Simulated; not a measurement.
Single-point calculation, with input and output: TiAl

- system: TiAl (slab, 6 atoms in the cell)
- method: DFT PBE, scalar-relativistic, plane waves, PAW, PAW set soft_1, no spin polarisation

The structure derives from an entry of the Crystallography Open Database. Figures and captions count atoms from 1; the log counts them from 0 in places.

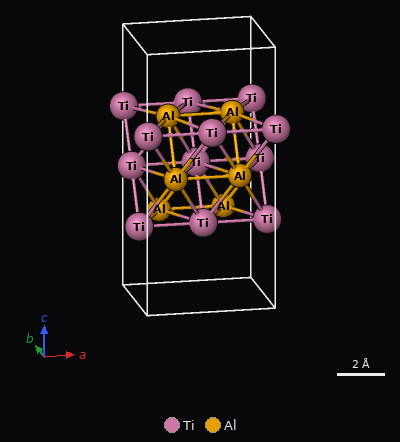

*The input geometry (ball-and-stick view of the 2 × 1 repeat of the cell, with the vacuum cut short, seen slightly off an axis). An atom can appear more than once, as a periodic image.*

Near neighbours in the periodic cell (some may lie outside the picture): Ti has 6 Al at 2.80 to 2.87 Å and 3 Ti at 2.74 to 2.82 Å; Al has 3 Al at 2.77 to 2.87 Å and 6 Ti at 2.84 to 2.91 Å; Ti has 8 Al at 2.84 to 2.91 Å and 4 Ti at 2.74 to 2.82 Å; Al has 4 Al at 2.77 to 2.87 Å and 8 Ti at 2.80 to 2.86 Å.

Input:
```yaml
crystal:
  lattice:
    - [2.8218574241, 0.0, 0.0]
    - [0.0, 4.9580382205, 0.0]
    - [0.0, 0.0, 21.6871503685]
  atoms:
    - { symbol: Ti, position: [0.0, 0.32392942, 0.1844410138] }
    - { symbol: Al, position: [0.5, 0.82392942, 0.1844410138] }
    - { symbol: Ti, position: [0.0, 0.6376472238, 0.2907507188] }
    - { symbol: Al, position: [0.5, 0.1401678677, 0.2897936517] }
    - { symbol: Ti, position: [0.0, 0.9594831004, 0.3933437048] }
    - { symbol: Al, position: [0.5, 0.4565330333, 0.4005667052] }
basis:
  ecutwfc: 420
kpoints:
  mp_grid: { grid: [9, 6, 1] }
hamiltonian:
  xc: pbe
  pseudopotentials: { kind: paw, paw: { folder: soft_1 } }
scf:
  occupations: { method: gaussian, width: 0.1 }
output:
  forces: true
  eigenvalues: true
efield:
  axis: 3
  dipole_correction: true
  ramp_width: 0.04
```

Command:
```bash
dft run input.yaml --threads 1 --pin off --max-ram 3072MiB --backend cpu --events-out ev --progress --plain --runs-dir out
```

What the program printed:
```
Engine: dft, aarch64-unknown-linux-gnu
Pseudopotentials: kind: paw
Pseudopotential: Ti, paw, valence charge 12, recommended cutoff 420 eV (normal), [file]
Pseudopotential: Al, paw, valence charge 3, recommended cutoff 420 eV (normal), [file]
Functional definition: PBE
  parameter kappa = 0.804
  parameter beta = 0.06672455060314922
  exchange = pbe_x(kappa = kappa, mu = beta*pi^2/3)
  correlation = pbe_c(beta = beta)
Crystal: 6 atoms, lattice volume = 303.422 Å³
Basis set: ecut = 420 eV, 5961 PW (Γ), exchange–correlation on 40×72×300 points (8 copies of the dense FFT grid, shifted against one another)
Bands: 29, of which v1, the nominal top of the filled ones, is band 23 counted from 1 (22 counted from 0)
Symmetry: 2 space group operations
Space group: Pm (ITA 6), of the structure as read, at distance tolerance 6.7e-5 Å
k-points: 20 of 54 (time reversal used)
Non-local potential: Ti, projectors of the file, l = 0: 3, l = 1: 2, l = 2: 3, l = 3: 1
Non-local potential: Al, projectors of the file, l = 0: 2, l = 1: 2, l = 2: 1
PAW form: soft (Blöchl's): semilocal exchange-correlation on the pseudo side does not see the compensation charge
PAW one-centre angular grid: Ti, 590 points (default); XC on 64 Gauss nodes
PAW one-centre angular grid: Al, 110 points (default); XC on 64 Gauss nodes
Initial density: superposition of atomic densities (neutral atoms: chi_scale 0, normalization atom)
Initial wavefunctions: pseudopotential atomic-orbital guess
Functional: x = pbe(κ = 0.804, μ = 0.2195149727645171), c = pbe(β = 0.06672455060314922)
SCF iter   1: F=—  HF=-9114.031401 eV  |F-HF|=—  |Δ(HF+E_count)|=         —  Δρ=3.68e-2  dr2=2.66e1  ethr=3.10e-3  p=0.000 e·Å  D=2.38e-7 V/Å  ΔV_dip=-0.00 eV  dr2_dipole=3.55e-2  V_vac-E_F(+/−)=7.62/7.62 eV  ⟨swp⟩=9.1  Hψ=3211  notcnv=0
efield: sawtooth ramp at fractional position 0.7725 (placed from the atoms, in the widest stretch of the axis that holds none; the zero of the levels goes with the place), width 0.0400; the density the first Hamiltonian is built on has a dipole p = 0.000 e·Å; the dipole correction subtracts the counter field D = 2.38e-7 V/Å, which shifts the + side's vacuum level by -0.00 eV against the − side's; the planar-averaged density in the ramp window peaks in size at 9.2e-7 e/Å³
preconditioner: auto → LDOS  [metal: Δε(μ)=0.049 eV  Ē_g=3.874 eV  σ=0.100 eV  W_gap=0.27  n_scr=34 (ndim 8)  ℏωp=9.8 eV  f_vac=0.558  D(μ)=4.34/eV (n_scr^D=24)  β→1.0]
SCF iter   2: F=—  HF=-9112.376002 eV  |F-HF|=—  |Δ(HF+E_count)|=    1.66e0  Δρ=4.15e-2  dr2=2.59e1  ethr=3.10e-3  p=0.007 e·Å  D=4.12e-3 V/Å  ΔV_dip=-0.09 eV  dr2_dipole=1.52e-3  V_vac-E_F(+/−)=3.34/3.42 eV  ⟨swp⟩=4.1  Hψ=1640  notcnv=0  defer=17
SCF iter   3: F=—  HF=-9111.067071 eV  |F-HF|=—  |Δ(HF+E_count)|=    1.31e0  Δρ=9.43e-3  dr2=1.44e0  ethr=3.10e-3  p=0.002 e·Å  D=1.27e-3 V/Å  ΔV_dip=-0.03 eV  dr2_dipole=1.36e-2  V_vac-E_F(+/−)=5.21/5.24 eV  ⟨swp⟩=4.0  Hψ=1559  notcnv=0  defer=10
SCF iter   4: F=—  HF=-9110.973758 eV  |F-HF|=—  |Δ(HF+E_count)|=   9.33e-2  Δρ=2.80e-3  dr2=4.85e-2  ethr=3.10e-3  p=-0.007 e·Å  D=-4.09e-3 V/Å  ΔV_dip=0.09 eV  dr2_dipole=2.36e-3  V_vac-E_F(+/−)=4.53/4.44 eV  ⟨swp⟩=2.0  Hψ=719  notcnv=0  defer=10
SCF iter   5: F=—  HF=-9110.973655 eV  |F-HF|=—  |Δ(HF+E_count)|=   1.03e-4  Δρ=1.80e-3  dr2=3.15e-2  ethr=1.08e-4  p=-0.009 e·Å  D=-5.39e-3 V/Å  ΔV_dip=0.12 eV  dr2_dipole=3.46e-4  V_vac-E_F(+/−)=4.29/4.18 eV  ⟨swp⟩=3.5  Hψ=1223  notcnv=0  defer=10
SCF iter   6: F=—  HF=-9110.974377 eV  |F-HF|=—  |Δ(HF+E_count)|=   7.21e-4  Δρ=9.37e-4  dr2=1.05e-2  ethr=7.01e-5  p=-0.008 e·Å  D=-5.01e-3 V/Å  ΔV_dip=0.11 eV  dr2_dipole=6.80e-5  V_vac-E_F(+/−)=4.29/4.18 eV  ⟨swp⟩=1.1  Hψ=597  notcnv=0  defer=10
SCF iter   7: F=—  HF=-9110.974381 eV  |F-HF|=—  |Δ(HF+E_count)|=   4.72e-6  Δρ=2.88e-4  dr2=6.35e-4  ethr=2.34e-5  p=-0.008 e·Å  D=-4.84e-3 V/Å  ΔV_dip=0.10 eV  dr2_dipole=5.77e-5  V_vac-E_F(+/−)=4.29/4.19 eV  ⟨swp⟩=1.3  Hψ=604  notcnv=0  defer=10
SCF iter   8: F=—  HF=-9110.974477 eV  |F-HF|=—  |Δ(HF+E_count)|=   9.55e-5  Δρ=7.49e-5  dr2=2.67e-5  ethr=1.41e-6  p=-0.008 e·Å  D=-4.67e-3 V/Å  ΔV_dip=0.10 eV  dr2_dipole=6.57e-8  V_vac-E_F(+/−)=4.30/4.20 eV  ⟨swp⟩=2.0  Hψ=743  notcnv=0  defer=10
SCF iter   9: F=—  HF=-9110.974410 eV  |F-HF|=—  |Δ(HF+E_count)|=   6.72e-5  Δρ=2.74e-5  dr2=1.50e-6  ethr=5.94e-8  p=-0.008 e·Å  D=-4.64e-3 V/Å  ΔV_dip=0.10 eV  dr2_dipole=3.53e-9  V_vac-E_F(+/−)=4.30/4.19 eV  ⟨swp⟩=2.1  Hψ=815  notcnv=0  defer=10
SCF iter  10: F=—  HF=-9110.974412 eV  |F-HF|=—  |Δ(HF+E_count)|=   2.44e-6  Δρ=1.05e-5  dr2=1.97e-7  ethr=3.33e-9  p=-0.008 e·Å  D=-4.63e-3 V/Å  ΔV_dip=0.10 eV  dr2_dipole=2.38e-9  V_vac-E_F(+/−)=4.29/4.19 eV  ⟨swp⟩=2.2  Hψ=879  notcnv=0  defer=10
SCF iter  11: F=-9110.974413 eV  HF=-9110.974413 eV  |F-HF|=1.08e-7  |Δ(HF+E_count)|=   5.52e-7  Δρ=4.05e-6  dr2=4.85e-8  ethr=2.22e-10  p=-0.008 e·Å  D=-4.63e-3 V/Å  ΔV_dip=0.10 eV  dr2_dipole=3.06e-9  V_vac-E_F(+/−)=4.29/4.19 eV  ⟨swp⟩=11.6  Hψ=2936  notcnv=0
SCF 1 converged in 11 iterations: F = -9110.974413 eV  dr2 = 4.85e-8
  greatest PAW one-centre occupation: 0.999 electrons in one spin orbital (limit 2), on the Ti atom at site 4 (counted from 0), in its partial waves of l = 0
```

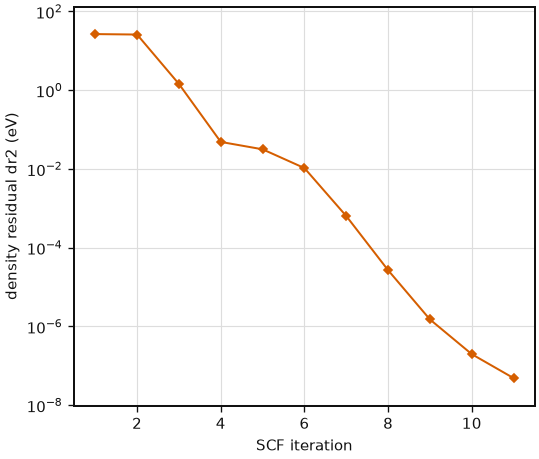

*Convergence of the self-consistent field: density residual dr2 against the SCF iteration.*

The residual falls at every step.

```
SCF converged after 11 iterations
Free energy (F): -9110.974413 eV
Harris-Foulkes:  -9110.974413 eV  (|F-HF|=1.08e-7)
Internal energy: -9110.938631 eV  (E = F + TS)
E sigma→0 (E₀):  -9110.956522 eV
Entropy (-TS):   -0.035782 eV (-5.964 meV/atom)
Fermi energy:    0.721557 eV
Dipole field:    D = -0.004686 V/Å  (p = -0.007857 e·Å, saw-weighted, corrected)
Work function:   Φ+ = 4.2949 eV   Φ− = 4.1933 eV
Levels:          The Fermi level and band energies are counted from a zero that moves with the ramp; work functions are not
--- Per-component energies (eV) ---
  E_band       = -953.248124
  E_kinetic    = 907.125271
  E_local      = -26272.952515  (includes V_loc(G=0)·N_el)
  E_nonlocal   = 214.684508
  E_hartree    = 12625.048933
  E_xc         = -458.403326
  E_vxc        = -519.567597  (∫ρ·V_xc dr)
  E_paw        = -4535.637808  (= ΣΔE_a)
  E_vpaw       = -532.610135  (= ΣTr[D̂ρ^β])
  E_aug_tail   = -0.000246  (compensation charges beyond the density's cutoff)
  E_efield     = 0.000018  (sawtooth field / dipole correction)
  E_vefield    = -0.011735  (∫n·V_field dr)
  E_ewald      = 8409.196534
  E_smearing   = -0.035782  (= −TS)
  E_closure    = 0.000000  (closes the sum)
  Σ components = -9110.974413   (vs F -9110.974413, Δ=0.00e0)
--- Forces (eV/Å), atoms counted from 1 ---
  atom   1  Ti     0.00000000    -0.01618603     0.32067890
  atom   2  Al     0.00000000     0.01880933    -0.30590441
  atom   3  Ti     0.00000000     0.00240892     0.01032252
  atom   4  Al     0.00000000    -0.00163165     0.00132323
  atom   5  Ti     0.00000000     0.00874519    -0.02285337
  atom   6  Al     0.00000000    -0.01214149    -0.00351727
  max |Σ_I F_I| component: 4.96e-5 eV/Å
--- Band table (eV; the first three rows and the last of 20) ---
  k-point 0: bands = ["-56.1580", "-56.0866", "-55.7423", "-32.5991", "-32.5174", "-32.4483", "-32.3686", "-32.1522", "-32.0428", "-31.9949", "-31.9031", "-31.7231", "-7.7101", "-6.1913", "-4.5751", "-1.5985", "-1.4926", "-1.1462", "-0.9736", "-0.0968", "0.0720", "0.3776", "0.5233", "0.6800", "0.9022", "1.9607", "2.1858", "2.5875", "2.6569"]
  k-point 1: bands = ["-56.1580", "-56.0866", "-55.7423", "-32.5994", "-32.5175", "-32.4490", "-32.3691", "-32.1521", "-32.0428", "-31.9949", "-31.9031", "-31.7231", "-7.5478", "-6.0694", "-4.5487", "-2.5564", "-1.8769", "-0.8254", "-0.6608", "-0.1192", "-0.0124", "0.2283", "0.4341", "0.8202", "1.0585", "1.8559", "2.2293", "2.5778", "2.7576"]
  k-point 2: bands = ["-56.1579", "-56.0866", "-55.7423", "-32.5998", "-32.5177", "-32.4502", "-32.3699", "-32.1519", "-32.0428", "-31.9949", "-31.9030", "-31.7231", "-7.1049", "-5.8679", "-4.6241", "-3.2719", "-2.5398", "-1.3474", "-0.6314", "-0.1485", "0.0955", "0.2233", "0.4777", "1.0374", "1.3562", "1.7549", "2.3301", "2.5582", "2.6675"]
  k-point 19: bands = ["-56.1033", "-56.0317", "-55.6865", "-32.5473", "-32.4862", "-32.4646", "-32.4395", "-32.3949", "-32.3161", "-32.1736", "-32.0963", "-31.8561", "-4.0270", "-3.0363", "-2.4070", "-1.8850", "-1.2499", "-0.8948", "-0.3175", "0.1824", "0.2155", "0.4671", "0.7404", "1.0354", "1.1095", "1.4247", "1.6475", "1.7601", "2.2733"]
```

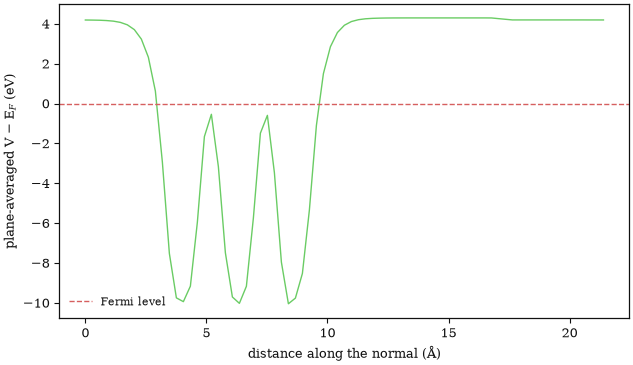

*Plane average of the electrostatic potential energy of an electron across the cell, from the Fermi level.*

The vacuum level lies 4.29 eV above the Fermi level on the upper side and 4.19 eV on the lower.

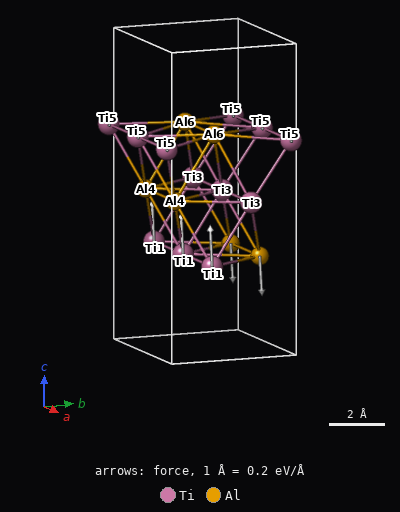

*Forces on the atoms as white arrows (ball-and-stick view of the 2 × 1 repeat of the cell, with the vacuum cut short, seen slightly off an axis; atoms are numbered from 1 in the order of the input); the smallest are left out.*

The largest act on Ti1 (0.32 eV/Å); Al2 (0.31 eV/Å). The geometry is not a stationary point of this energy.

Summary:

| quantity | value |
| --- | --- |
| outcome | converged |
| electrons treated | 45 |
| free energy | −9110.9744 eV |
| work function, top face | 4.29 eV |
| work function, bottom face | 4.19 eV |
| Fermi energy | 0.722 eV |
| gap on the k-point mesh | none (metallic) |
| work function (upper face) | 4.29 eV |
| largest force (length of the vector) | 0.321 eV/Å |
| hardware | 1 thread of Arm Neoverse V2, 24 GiB of memory available, shared host |
| wall time | 21 s |
| peak memory | 0.46 GiB |
